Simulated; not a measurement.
# Na₃CrF₆: contact shifts fall as the crystal warms

Na₃CrF₆ in the monoclinic space group P2₁/c. Each Cr ion has spin 3/2; the little of its spin density that sits at the other nuclei shifts their NMR lines. That density was computed with PBEsol (U = 3.7 eV on Cr), relaxed atoms and all moments parallel, and scaled down to the polarisation that a field gives above the ordering temperature, as S(S + 1)/(T − θ), with θ set to zero, which leaves the size of the shifts rough.

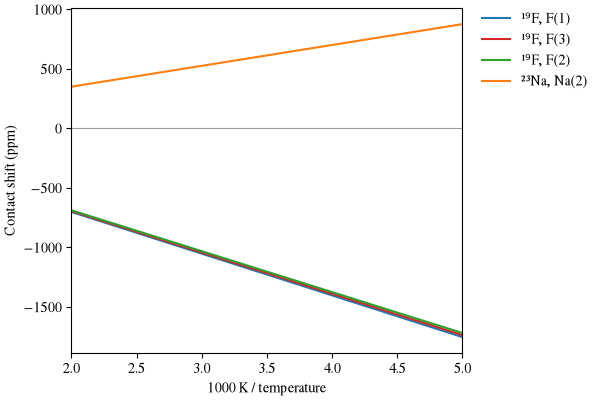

F(1) and F(3) shift about equally far; that of F(1) goes from −1590 ppm at 220 K to −731 ppm at 480 K. Nearest Cr atoms: one at 1.91 Å from F(1); one at 1.92 Å from F(3); one at 1.92 Å from F(2). Against 1/T the curves are straight lines through the origin, as θ = 0 makes them obey Curie's law; couplings between the moments would shift them. Where the shift is negative, as on F(1), F(3) and F(2), the spin density at the nucleus points against the moments. A line that moves so with temperature is how one tells a paramagnetic shift from an ordinary chemical shift, which hardly moves. Orbital shifts and those from an anisotropic g aren't included.

The run (SCF and fields at the nuclei, PBEsol+U, spin-polarised, Na3CrF6, 20 atoms, k-mesh 5×4×3, cutoff 420 eV) took 26 s on 4 threads of Arm Neoverse V2, shared host.
